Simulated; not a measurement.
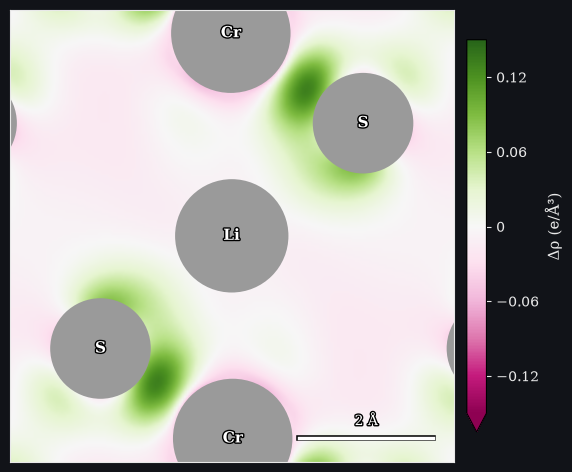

*LiCr₂S₄. Bonding charge density, ρ(crystal) − Σ ρ(neutral atoms): a map on the (010) plane of the conventional cell, with grey discs over the atomic cores. Cores are masked to 0.8 Å (Li), 0.9 Å (Cr) and 0.7 Å (S).*

Space group P2/m; spin-polarised. Net moment 5.0 μB in the 7-atom cell of the calculation; other magnetic orders weren't tried. The cell comes from a database of computed structures, not from a measurement.

Level of theory: DFT PBE, scalar-relativistic, plane waves, PAW.

Core electrons are frozen (PAW), so the fields are smoothed inside the atomic spheres.

**Where does charge go when the atoms form this crystal?**

Cr–S (2.38 Å): Δρ is +0.11 e/Å³ at the midpoint, with a peak of 0.13 e/Å³ 1.0 Å from S: bond charge of a polar bond.
Li–S (2.57 Å): Δρ is +0.03 e/Å³ at the midpoint.
Cr–Li (3.01 Å): Δρ is about zero at the midpoint.
Cr–Cr (3.41 Å): Δρ is +0.012 e/Å³ at the midpoint (this contact isn't in the plane drawn).
Over the whole cell, outside the masked cores, the largest gain, 0.13 e/Å³, lies 1.0 Å from a sulfur nucleus and 1.5 Å from a chromium one, and the largest loss lies at the edge of the masked cores of Cr and S.
The rearranged charge, half the integral of |Δρ|, is about 0.20 e an atom.
Bader charges: Li +0.88, Cr +1.30 and S −0.92 to −0.82 e.

**Does the calculation give a gap?**

It is metallic at this level of theory.

Cost of the run: 2 min on 2 threads of Arm Neoverse N1 (shared host), peak memory 0.74 GiB.
